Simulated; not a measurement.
**Run report: Si₄H₁₂ClF, geometry relaxation (part 1 of 3)**

Si₄H₁₂ClF, computed with RKS PBE0-D4/def2-SVP.

The input holds or restrains some coordinates. Figures and captions count atoms from 1; the log counts them from 0 in places.

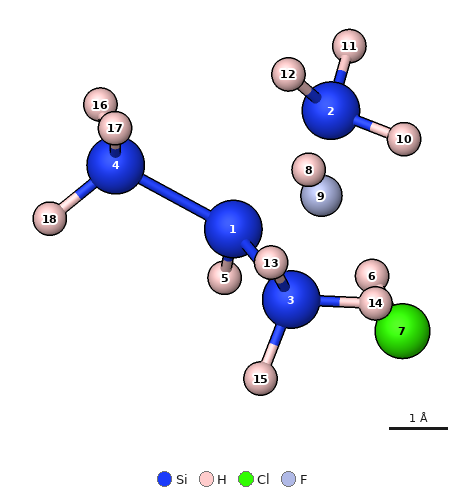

Figure 1. The structure as given in the input (ball-and-stick view, seen at a tilt; atoms are numbered from 1 in the order of the input). Bond lengths as drawn: Cl–H 1.30 Å, H–Si 1.46 to 1.47 Å and Si–Si 2.34 Å.

## Input
```yaml
crystal:
  periodic: [false, false, false]
  atoms:
    - {symbol: Si, position_ang: [-0.643900, -0.265500, 0.148500]}
    - {symbol: Si, position_ang: [1.958700, -0.083400, -0.327600]}
    - {symbol: Si, position_ang: [-1.374000, 1.652100, -0.973400]}
    - {symbol: Si, position_ang: [-1.117100, -2.389200, -0.707400]}
    - {symbol: H, position_ang: [-1.091100, -0.240600, 1.550300]}
    - {symbol: H, position_ang: [0.723200, 1.482000, 2.712200]}
    - {symbol: Cl, position_ang: [0.149500, 2.607300, 2.422700]}
    - {symbol: H, position_ang: [1.264100, -0.180300, 1.245700]}
    - {symbol: F, position_ang: [1.342100, -0.077300, 2.539500]}
    - {symbol: H, position_ang: [2.217900, 1.334300, -0.581000]}
    - {symbol: H, position_ang: [3.211300, -0.680000, 0.148300]}
    - {symbol: H, position_ang: [1.728600, -0.714500, -1.635700]}
    - {symbol: H, position_ang: [-1.399800, 1.363200, -2.412200]}
    - {symbol: H, position_ang: [-0.525900, 2.822900, -0.774800]}
    - {symbol: H, position_ang: [-2.744500, 1.994100, -0.585900]}
    - {symbol: H, position_ang: [-0.247100, -3.433500, -0.164500]}
    - {symbol: H, position_ang: [-0.951200, -2.399400, -2.163700]}
    - {symbol: H, position_ang: [-2.500700, -2.792100, -0.440900]}
basis:
  gaussian: {orbitals: def2-SVP}
hamiltonian: {xc: pbe0, dispersion: d4}
relax: {f_tol: 0.04, max_steps: 150, escape_saddle: false, constraints: [{distance: [0, 6]}, {distance: [5, 8]}, {distance: [1, 7]}, {distance: [0, 1]}, {distance: [5, 6]}, {distance: [7, 8]}]}
```

Hardware: 5 CPU threads and a GPU, shared host.

Run as:
```bash
dft run in.yaml --threads 5 --pin off --events-out ev --progress --plain --max-ram 66560MiB --backend cuda --devices 0, --max-vram 37GiB
```

## Output
```
Functional definition: PBE0
  name "PBE0"
  cite "Adamo & Barone, J. Chem. Phys. 110, 6158 (1999) doi:10.1063/1.478522"
  cite "Perdew, Burke & Ernzerhof, Phys. Rev. Lett. 77, 3865 (1996) doi:10.1103/PhysRevLett.77.3865"
  parent pbe
  parameter a = 0.25
  parameter kappa = 0.804
  parameter beta = 0.06672455060314922
  exchange = (1 - a)*pbe_x(kappa = kappa, mu = beta*pi^2/3) + a*exact_x
  correlation = pbe_c(beta = beta)
1675 factors; integrals over basis functions are off by at most 5.1e-4 eV
mean field evaluation 1: about -46904.5314 eV, gradient 3.5e1 eV
mean field evaluation 2: about -46892.4569 eV, gradient 8.8e1 eV
mean field evaluation 4: about -46907.0217 eV, gradient 3.1e0 eV
mean field evaluation 8: about -46907.0571 eV, gradient 1.6e-1 eV
mean field evaluation 16: about -46907.0571 eV, gradient 5.6e-5 eV
mean field -46907.05714575 eV, -1723.8025553612 hartree, gradient 5.6e-5 eV, S^2 0.000000; 0 other end points of the search recorded, 0 dependent functions left out
the calculation of the forces begins
reference -46907.05718197 eV, -1723.8025566921 hartree; 47, 47 occupied and 117, 117 virtual orbitals, 1675 factors
relax step   1: F+E_penalty+E_count = -46907.50974834 eV  Δ(F+E_penalty+E_count) = +0.000e0 eV  max|allowed force component| = 5.770e-1 eV/Å  Δτ_max = 0.0000 Å  (27 SCF iters, accepted)
  distance Si 0 - Cl 6 held at 3.748926 Å   reaction = +1.5311e-1 eV/Å
  distance H 5 - F 8 held at 1.686499 Å   reaction = +1.0585e-1 eV/Å
  distance Si 1 - H 7 held at 1.722536 Å   reaction = -1.1935e0 eV/Å
  distance Si 0 - Si 1 held at 2.652048 Å   reaction = +9.7136e-1 eV/Å
  distance H 5 - Cl 6 held at 1.295856 Å   reaction = -7.9513e-1 eV/Å
  distance H 7 - F 8 held at 1.300235 Å   reaction = +2.6897e0 eV/Å
these checks for a lower state are left out or cut short: starts, cluster_reference, orbital_swaps, neighbouring_geometries, increment
1675 factors; integrals over basis functions are off by at most 5.7e-4 eV
mean field -46907.36211648 eV, -1723.8137628287 hartree, gradient 7.3e-6 eV, S^2 0.000000; 0 other end points of the search recorded, 0 dependent functions left out
[... from here on the field's lines of each further geometry are left out, up to the last ...]
relax step   2: F+E_penalty+E_count = -46907.82233570 eV  Δ(F+E_penalty+E_count) = -3.126e-1 eV  max|allowed force component| = 3.500e-1 eV/Å  Δτ_max = 0.1957 Å  (30 SCF iters, accepted)
relax step   3: F+E_penalty+E_count = -46907.88724443 eV  Δ(F+E_penalty+E_count) = -6.491e-2 eV  max|allowed force component| = 1.960e-1 eV/Å  Δτ_max = 0.1318 Å  (29 SCF iters, accepted)
relax step   4: F+E_penalty+E_count = -46907.93945525 eV  Δ(F+E_penalty+E_count) = -5.221e-2 eV  max|allowed force component| = 1.411e-1 eV/Å  Δτ_max = 0.1977 Å  (30 SCF iters, accepted)
relax step   5: F+E_penalty+E_count = -46907.97800144 eV  Δ(F+E_penalty+E_count) = -3.855e-2 eV  max|allowed force component| = 2.522e-1 eV/Å  Δτ_max = 0.1967 Å  (30 SCF iters, accepted)
relax step   6: F+E_penalty+E_count = -46907.98634397 eV  Δ(F+E_penalty+E_count) = -8.343e-3 eV  max|allowed force component| = 3.774e-1 eV/Å  Δτ_max = 0.1998 Å  (30 SCF iters, accepted)
relax step   7: F+E_penalty+E_count = -46908.02823892 eV  Δ(F+E_penalty+E_count) = -4.189e-2 eV  max|allowed force component| = 1.582e-1 eV/Å  Δτ_max = 0.0953 Å  (28 SCF iters, accepted)
relax step   8: F+E_penalty+E_count = -46908.03328213 eV  Δ(F+E_penalty+E_count) = -5.043e-3 eV  max|allowed force component| = 7.523e-2 eV/Å  Δτ_max = 0.0959 Å  (29 SCF iters, accepted)
relax step   9: F+E_penalty+E_count = -46908.04687349 eV  Δ(F+E_penalty+E_count) = -1.359e-2 eV  max|allowed force component| = 4.732e-2 eV/Å  Δτ_max = 0.1076 Å  (29 SCF iters, accepted)
relax step  10: F+E_penalty+E_count = -46908.06287029 eV  Δ(F+E_penalty+E_count) = -1.600e-2 eV  max|allowed force component| = 2.248e-1 eV/Å  Δτ_max = 0.1954 Å  (30 SCF iters, accepted)
relax step  11: F+E_penalty+E_count = -46908.08150332 eV  Δ(F+E_penalty+E_count) = -1.863e-2 eV  max|allowed force component| = 2.591e-1 eV/Å  Δτ_max = 0.1018 Å  (29 SCF iters, accepted)
relax step  12: F+E_penalty+E_count = -46908.11635392 eV  Δ(F+E_penalty+E_count) = -3.485e-2 eV  max|allowed force component| = 3.201e-1 eV/Å  Δτ_max = 0.1988 Å  (28 SCF iters, accepted)
relax step  13: F+E_penalty+E_count = -46908.13915357 eV  Δ(F+E_penalty+E_count) = -2.280e-2 eV  max|allowed force component| = 3.567e-1 eV/Å  Δτ_max = 0.1426 Å  (28 SCF iters, accepted)
relax step  14: F+E_penalty+E_count = -46908.15084737 eV  Δ(F+E_penalty+E_count) = -1.169e-2 eV  max|allowed force component| = 2.299e-1 eV/Å  Δτ_max = 0.1190 Å  (24 SCF iters, accepted)
relax step  15: F+E_penalty+E_count = -46908.17669138 eV  Δ(F+E_penalty+E_count) = -2.584e-2 eV  max|allowed force component| = 1.381e-1 eV/Å  Δτ_max = 0.1999 Å  (26 SCF iters, accepted)
relax step  16: F+E_penalty+E_count = -46908.18470502 eV  Δ(F+E_penalty+E_count) = -8.014e-3 eV  max|allowed force component| = 1.361e-1 eV/Å  Δτ_max = 0.0865 Å  (23 SCF iters, accepted)
relax step  17: F+E_penalty+E_count = -46908.19901853 eV  Δ(F+E_penalty+E_count) = -1.431e-2 eV  max|allowed force component| = 2.799e-1 eV/Å  Δτ_max = 0.1950 Å  (26 SCF iters, accepted)
relax step  18: F+E_penalty+E_count = -46908.21771317 eV  Δ(F+E_penalty+E_count) = -1.869e-2 eV  max|allowed force component| = 3.529e-1 eV/Å  Δτ_max = 0.1949 Å  (26 SCF iters, accepted)
relax step  19: F+E_penalty+E_count = -46908.24535823 eV  Δ(F+E_penalty+E_count) = -2.765e-2 eV  max|allowed force component| = 3.744e-1 eV/Å  Δτ_max = 0.1947 Å  (26 SCF iters, accepted)
relax step  20: F+E_penalty+E_count = -46908.27214946 eV  Δ(F+E_penalty+E_count) = -2.679e-2 eV  max|allowed force component| = 3.714e-1 eV/Å  Δτ_max = 0.1946 Å  (26 SCF iters, accepted)
relax step  21: F+E_penalty+E_count = -46908.29130821 eV  Δ(F+E_penalty+E_count) = -1.916e-2 eV  max|allowed force component| = 2.764e-1 eV/Å  Δτ_max = 0.1954 Å  (26 SCF iters, accepted)
relax step  22: F+E_penalty+E_count = -46908.31192026 eV  Δ(F+E_penalty+E_count) = -2.061e-2 eV  max|allowed force component| = 1.156e-1 eV/Å  Δτ_max = 0.1997 Å  (25 SCF iters, accepted)
relax step  23: F+E_penalty+E_count = -46908.31671242 eV  Δ(F+E_penalty+E_count) = -4.792e-3 eV  max|allowed force component| = 6.076e-2 eV/Å  Δτ_max = 0.0582 Å  (23 SCF iters, accepted)
relax step  24: F+E_penalty+E_count = -46908.31911912 eV  Δ(F+E_penalty+E_count) = -2.407e-3 eV  max|allowed force component| = 1.095e-1 eV/Å  Δτ_max = 0.0728 Å  (23 SCF iters, accepted)
relax step  25: F+E_penalty+E_count = -46908.32179321 eV  Δ(F+E_penalty+E_count) = -2.674e-3 eV  max|allowed force component| = 5.234e-2 eV/Å  Δτ_max = 0.0501 Å  (24 SCF iters, accepted)
relax step  26: F+E_penalty+E_count = -46908.32294173 eV  Δ(F+E_penalty+E_count) = -1.149e-3 eV  max|allowed force component| = 3.115e-2 eV/Å  Δτ_max = 0.0404 Å  (23 SCF iters, accepted)
relax step  27: F+E_penalty+E_count = -46908.32373262 eV  Δ(F+E_penalty+E_count) = -7.909e-4 eV  max|allowed force component| = 3.094e-2 eV/Å  Δτ_max = 0.0493 Å  (23 SCF iters, accepted)
relax step  28: F+E_penalty+E_count = -46908.32432091 eV  Δ(F+E_penalty+E_count) = -5.883e-4 eV  max|allowed force component| = 2.784e-2 eV/Å  Δτ_max = 0.0511 Å  (23 SCF iters, accepted)
the calculation of the forces begins
reference -46907.83808899 eV, -1723.8312544958 hartree; 47, 47 occupied and 117, 117 virtual orbitals, 1675 factors
relax step  29: F+E_penalty+E_count = -46908.32489275 eV  Δ(F+E_penalty+E_count) = -5.718e-4 eV  max|allowed force component| = 3.567e-2 eV/Å  Δτ_max = 0.0542 Å  (23 SCF iters, accepted)
```

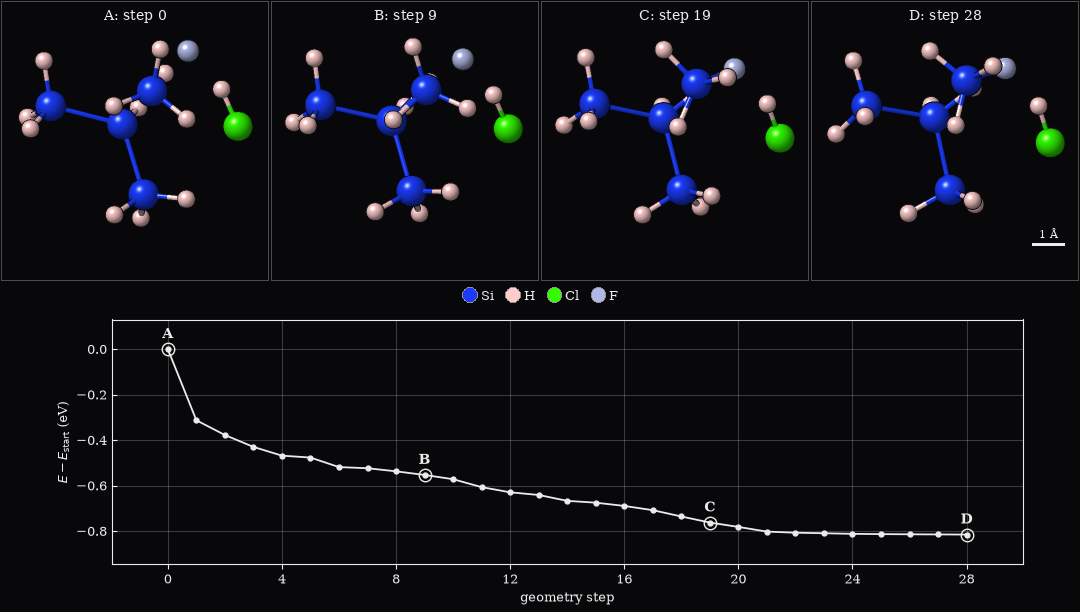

Figure 2. Frames of the restrained relaxation (ball-and-stick view, seen at a tilt) above the curves, on which the letters mark them (the first geometry is step 0 here and step 1 in the log).

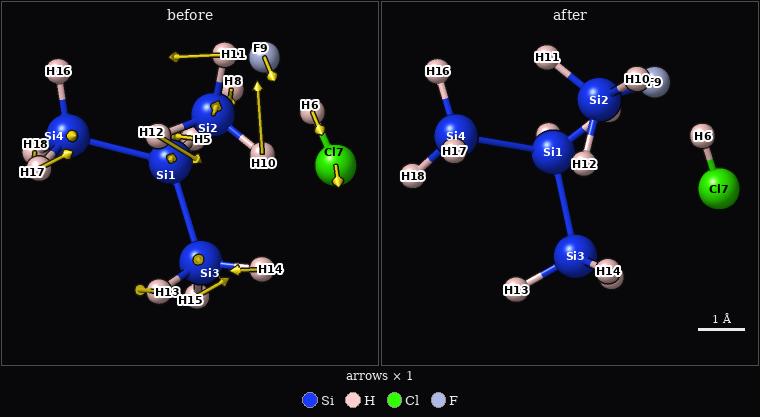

Figure 3. Before (left) and after (right) the restrained relaxation, at one scale (ball-and-stick view, seen at a tilt). The yellow arrows give the displacements, at true length. The atom that moves furthest after the best rigid fit is H10 (1.72 Å). By element the largest moves are H 1.72 Å, F 1.06 Å, Cl 0.77 Å, Si 0.52 Å. Distances before and after: Si2–F9 2.933 → 1.738 Å, Si1–H8 2.203 → 1.606 Å, Si2–H10 1.463 → 1.497 Å, Si1–H5 1.472 → 1.505 Å. New bonds form: Si1–H8 (2.20 → 1.61 Å), Si2–F9 (2.93 → 1.74 Å). Among the angles that change: Si3–Si1–Si4 120.4° → 108.8°, H11–Si2–H12 104.3° → 115.7°, Si1–Si4–H18 112.0° → 108.2°. The energy falls by 0.815 eV in 28 geometry steps. Largest force component left free by the constraints: 0.58 eV/Å at the start, 0.036 eV/Å at the end. (Atoms are counted from 1 in the order of the input.)

```
  distance Si 0 - Cl 6 held at 3.748926 Å   reaction = -7.7791e-2 eV/Å
  distance H 5 - F 8 held at 1.686499 Å   reaction = -4.4103e-1 eV/Å
  distance Si 1 - H 7 held at 1.722536 Å   reaction = -8.2898e-1 eV/Å
  distance Si 0 - Si 1 held at 2.652048 Å   reaction = -1.1364e0 eV/Å
  distance H 5 - Cl 6 held at 1.295856 Å   reaction = -1.7147e-1 eV/Å
  distance H 7 - F 8 held at 1.300235 Å   reaction = -3.3763e0 eV/Å
1675 factors; integrals over basis functions are off by at most 6.6e-4 eV
mean field -46907.83805386 eV, -1723.8312532049 hartree, gradient 5.7e-5 eV, S^2 0.000000; 1 other end points of the search recorded, 0 dependent functions left out
the calculation of the forces begins
reference -46907.83808899 eV, -1723.8312544958 hartree; 47, 47 occupied and 117, 117 virtual orbitals, 1675 factors
Total energy: -46908.32492787 eV, -1723.8491454947 hartree
Atom 0 at    -0.685843    -0.362665     0.467657 Å, force    -1.147021    -0.149618     0.081950 eV/Å
Atom 1 at     1.943123    -0.171815     0.175300 Å, force     1.756145    -0.010393    -0.640083 eV/Å
Atom 2 at    -1.667953     1.427280    -0.699873 Å, force    -0.019377     0.030295    -0.032615 eV/Å
Atom 3 at    -0.649385    -2.247481    -0.932149 Å, force    -0.014646    -0.018594     0.003427 eV/Å
Atom 4 at    -1.594881    -0.736652     1.607640 Å, force    -0.000316    -0.007536    -0.002693 eV/Å
Atom 5 at     1.076185     2.049198     1.965489 Å, force    -0.072520     0.261360     0.084337 eV/Å
Atom 6 at     0.254154     3.029276     1.758234 Å, force    -0.084826     0.196527    -0.005183 eV/Å
Atom 7 at     0.637519     0.056727     1.275436 Å, force    -3.530820    -1.082523    -0.719706 eV/Å
Atom 8 at     1.752653     0.518123     1.759381 Å, force     3.074959     0.792173     1.199797 eV/Å
Atom 9 at     3.370551     0.265861     0.062057 Å, force     0.011847     0.000231    -0.004622 eV/Å
Atom 10 at     1.948686    -1.655439     0.222851 Å, force     0.004123    -0.008397    -0.001500 eV/Å
Atom 11 at     1.269518     0.433420    -1.006179 Å, force    -0.005473    -0.000047    -0.004936 eV/Å
Atom 12 at    -2.568545     0.834714    -1.744561 Å, force     0.024561     0.016198     0.035671 eV/Å
Atom 13 at    -0.631804     2.248587    -1.398053 Å, force    -0.024735    -0.021026     0.014773 eV/Å
Atom 14 at    -2.491196     2.281722     0.205931 Å, force     0.019927    -0.018300    -0.021751 eV/Å
Atom 15 at    -0.150999    -3.448331    -0.191571 Å, force     0.000460     0.012478    -0.009590 eV/Å
Atom 16 at     0.232851    -2.018007    -2.119921 Å, force    -0.010649     0.006477     0.017296 eV/Å
Atom 17 at    -2.044536    -2.504416    -1.407569 Å, force     0.018364     0.000694     0.005429 eV/Å
Dipole moment:     0.167219    -0.307908    -0.101404 e Å
```

## Trajectory as extended XYZ (Å, eV, eV/Å), 29 frames, from step=1 to step=29
```
18
Properties=species:S:1:pos:R:3:forces:R:3 step=1 energy=-46907.50975
Si   -0.6439   -0.2655    0.1485    1.1201  -0.0762   0.3712
Si    1.9587   -0.0834   -0.3276   -0.4501   0.2865  -0.8696
Si   -1.3740    1.6521   -0.9734    0.1686  -0.1012  -0.2266
Si   -1.1171   -2.3892   -0.7074    0.0603   0.1596  -0.2764
H    -1.0911   -0.2406    1.5503    0.0116   0.0523   0.3281
H     0.7232    1.4820    2.7122    0.3704  -0.8192  -0.0053
Cl    0.1495    2.6073    2.4227   -0.3598   0.6322  -0.1828
H     1.2641   -0.1803    1.2457   -0.7772   0.0402   3.5770
F     1.3421   -0.0773    2.5395   -0.0082  -0.0540  -2.9075
H     2.2179    1.3343   -0.5810   -0.0460   0.5625   0.0427
H     3.2113   -0.6800    0.1483    0.1794  -0.3898   0.5486
H     1.7286   -0.7145   -1.6357   -0.2407  -0.2613  -0.4658
H    -1.3998    1.3632   -2.4122    0.0293  -0.2096  -0.5278
H    -0.5259    2.8229   -0.7748    0.4617   0.3477   0.2188
H    -2.7445    1.9941   -0.5859   -0.5221  -0.0553   0.3363
H    -0.2471   -3.4335   -0.1645    0.4545  -0.2579   0.3621
H    -0.9512   -2.3994   -2.1637    0.1253   0.1020  -0.5661
H    -2.5007   -2.7921   -0.4409   -0.5770   0.0415   0.2429
18
Properties=species:S:1:pos:R:3:forces:R:3 step=2 energy=-46907.82234
Si   -0.6354   -0.3009    0.2621    0.9337   0.2393  -0.5367
Si    1.9237   -0.0315   -0.3796   -0.0482  -0.2329  -0.3549
Si   -1.3071    1.5989   -0.9806   -0.0605  -0.1388   0.2822
Si   -1.1012   -2.3768   -0.7500    0.0230   0.1404   0.2876
H    -1.0459   -0.2387    1.6860   -0.0585  -0.0250  -0.0270
H     0.7066    1.4835    2.5835    0.4341  -0.8655   0.0547
Cl    0.1477    2.6445    2.4451   -0.3625   0.6268  -0.1556
H     1.1149   -0.1970    1.1322   -0.2474   0.0513   2.9825
F     1.3269   -0.0751    2.4093   -0.2406   0.0667  -2.2522
H     2.1774    1.4204   -0.5630   -0.0454   0.0305   0.0890
H     3.0805   -0.7321    0.2842   -0.3091   0.1229  -0.1147
H     1.6734   -0.6870   -1.6995   -0.0617   0.0428  -0.0340
H    -1.3362    1.2924   -2.4367    0.0353  -0.0913  -0.0874
H    -0.4128    2.7513   -0.7155    0.0681   0.0697   0.0074
H    -2.6921    1.8820   -0.5082   -0.0728   0.0667  -0.0254
H    -0.1882   -3.3744   -0.1278    0.0229  -0.1321  -0.0161
H    -0.9146   -2.3570   -2.2248    0.0434   0.0861  -0.0767
H    -2.5177   -2.7025   -0.4167   -0.0539  -0.0577  -0.0228
18
Properties=species:S:1:pos:R:3:forces:R:3 step=3 energy=-46907.88724
Si   -0.6439   -0.3076    0.2391    0.9210   0.1684  -0.2134
Si    1.9272   -0.0464   -0.3563   -0.3019  -0.1110  -0.3907
Si   -1.3257    1.6020   -0.9627   -0.0280  -0.0637   0.0876
Si   -1.0988   -2.3871   -0.7481   -0.0148   0.0343   0.0718
H    -1.0815   -0.2563    1.6574    0.0158  -0.0157   0.0209
H     0.8082    1.5474    2.5290    0.3980  -0.8731   0.0581
Cl    0.1172    2.6390    2.4282   -0.3879   0.6256  -0.1384
H     1.0809   -0.2168    1.1343   -0.0308   0.2459   2.8490
F     1.4259   -0.0140    2.3714   -0.4614  -0.0592  -2.1739
H     2.1646    1.4183   -0.4887   -0.0130  -0.0824   0.0667
H     3.0437   -0.7706    0.3284   -0.1731   0.0516  -0.1428
H     1.6559   -0.6725   -1.6927    0.0332   0.1002   0.0390
H    -1.3298    1.2615   -2.4183    0.0005   0.0152   0.0018
H    -0.4155    2.7497   -0.6957   -0.0096  -0.0237  -0.0280
H    -2.7185    1.9078   -0.5103    0.0420   0.0080  -0.0440
H    -0.1944   -3.4173   -0.1511   -0.0256   0.0040  -0.0386
H    -0.8921   -2.3127   -2.2254    0.0021  -0.0015   0.0231
H    -2.5232   -2.7244   -0.4386    0.0335  -0.0226  -0.0484
```

Cost: the PBE0-D4/def2-SVP run behind this (18 atoms in its input) needed 82 s of wall time on one NVIDIA H100 GPU, with 5 threads of AMD EPYC 7R13. The machine and GPU were shared, and the program was a development build.
